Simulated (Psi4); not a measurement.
# N2O (nitrous oxide) at HF/3-21G

Aim: energy and gradient of N2O (nitrous oxide). 

The calculation is run with Psi4 1.11.

4 further runs of the same task are left out: 4 set aside as unsound or not needed.

**What was measured.**

NIST CCCBDB quotes, for the gas: dipole moment 0.17 D.

The runs below are set against these values where they give the same quantity.

## (1) The molecule

N2O: 3 atoms, total charge 0, spin state singlet. SMILES: `N#[N+][O-]`. The shape is that of a PBE0-D4/def2-TZVP optimisation.

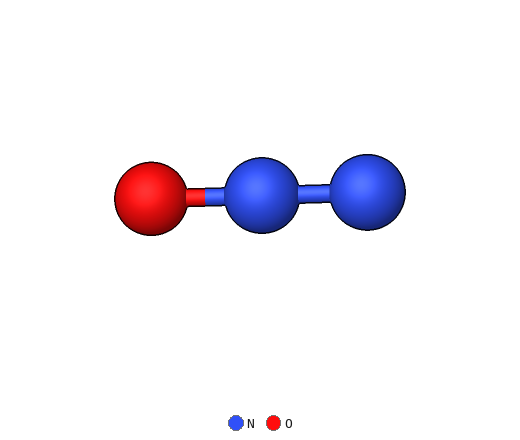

The structure, seen from a chosen angle (nitrogen blue, oxygen red).

## (2) Energy and gradient at HF/3-21G

The input, calc.in:

```
memory 1.6 GB

molecule system {
  0 1
  N     -0.511700     1.001300    -0.167900
  N     -0.008400     0.016500    -0.002800
  O      0.520100    -1.017800     0.170700
  symmetry c1
}

set basis 3-21G
set puream true
set e_convergence 1e-09
set d_convergence 1e-08
set scf_type pk

e, wfn = gradient("hf", return_wfn=True)
oeprop(wfn, "QUADRUPOLE", "DIPOLE", "WIBERG_LOWDIN_INDICES")
```

Command:

```
$ psi4 -n 1 calc.in calc.out
```

calc.out:

```text
[...]
  Running in c1 symmetry.
[...]
  Nuclear repulsion =   61.347861729966489
[...]
  Multiplicity = 1
[...]
  Nalpha       = 11
  Nbeta        = 11
[...]
    Number of basis functions: 27
[...]
   @RHF iter   1:  -182.49066770557582   -2.84274e-01   1.88330e-02 DIIS/ADIIS
[...]
   @RHF iter  11:  -182.60020014758396   -3.12639e-13   3.28091e-09 DIIS
[...]
    Orbital Energies [Eh]
    ---------------------
    Doubly Occupied:
       1A    -20.549686     2A    -15.779042     3A    -15.635516
       4A     -1.632887     5A     -1.461243     6A     -0.802630
       7A     -0.779201     8A     -0.779201     9A     -0.683319
      10A     -0.470969    11A     -0.470969
[...]
  @RHF Final Energy:  -182.60020014758396
   => Energetics <=
    Nuclear Repulsion Energy =             61.3478617299664890
    One-Electron Energy =                -369.8067987045233735
    Two-Electron Energy =                 125.8587368269729154
    Total Energy =                       -182.6002001475839620
[...]
  -Total Gradient:
     Atom            X                  Y                   Z
    ------   -----------------  -----------------  -----------------
       1       -0.000005530538    -0.000006781974     0.043489977608
       2        0.000005954996     0.000007302476    -0.108728055676
       3       -0.000000424457    -0.000000520502     0.065238078067
[...]
 Multipole Moments:
 ------------------------------------------------------------------------------------
     Multipole            Electronic (a.u.)      Nuclear  (a.u.)        Total (a.u.)
 ------------------------------------------------------------------------------------
 L = 1.  Multiply by 2.5417464519 to convert [e a0] to [Debye]
 Dipole X            :          0.0000416           -0.0000005            0.0000411
 Dipole Y            :          0.0000510           -0.0000006            0.0000504
 Dipole Z            :          0.3068066           -0.0089621            0.2978444
 Magnitude           :                                                    0.2978445
 L = 2.  Multiply by 1.3450342976 to convert [e a0^2] to [Debye ang]
 Quadrupole XX       :        -11.2312552            0.0000001          -11.2312551
 Quadrupole XY       :         -0.0000002            0.0000002           -0.0000000
[...]
```

Wall time 0.82 s (1 thread of AMD EPYC 9R45 (Zen 5), shared host); peak memory 0.18 GiB.

## (3) Outcome

Level: HF/3-21G.

| quantity | value |
| --- | --- |
| total energy | -182.60020 Eh |
| dipole moment | 0.76 D |
| HOMO energy | -12.82 eV |
| LUMO energy | 4.25 eV |
| HOMO–LUMO gap | 17.06 eV |
| largest force on an atom | 5.591 eV/Å |

In words: The largest force is 5.59 eV/Å: the shape isn't a stationary point for this species at this level. The measured dipole moment is 0.17 D (NIST CCCBDB); the computed value is 0.59 D (345 %) too high.
